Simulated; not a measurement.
# Relaxation around Al on the Si site in Si₃N₄

Al on the Si site in Si₃N₄, a crystal with space group P6₃/m: neutral, in a supercell of 126 atoms whose total spin moment was set to 1 μB. The atoms were relaxed with PBEsol.

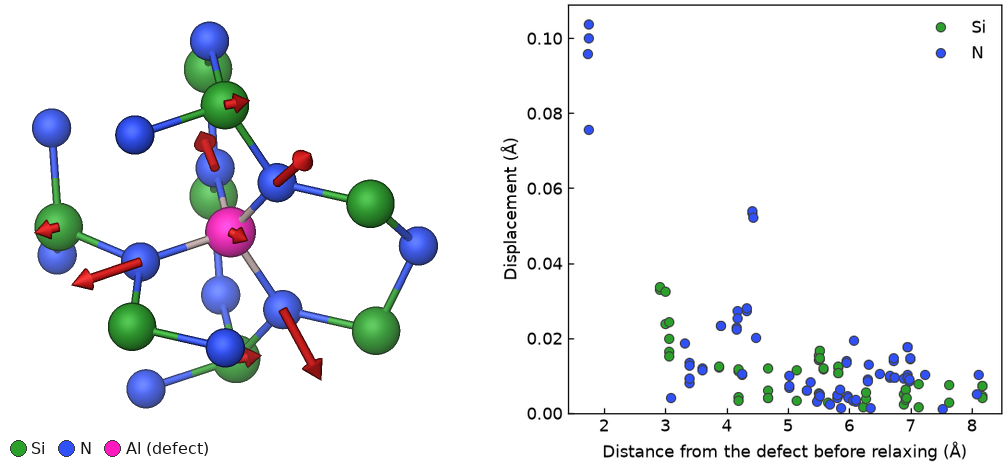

Left: the surroundings of the defect before relaxing, with arrows 14 times as long as the displacements. Right: how far each other atom moves.

The nearest neighbours of the Al atom are four N. Their distance from it grows from 1.74 to 1.83 Å on average. The largest displacement of another atom is 0.10 Å; beyond 4.4 Å, half the shortest distance between a defect and its periodic image, no atom moves by more than 0.06 Å.

Measured cost: 5.1 min on 8 threads of Arm Neoverse V2, shared host (relaxation of atoms, PBEsol, spin-polarised, AlSi53N72, 126 atoms, k-mesh 1×1×1, cutoff 420 eV).
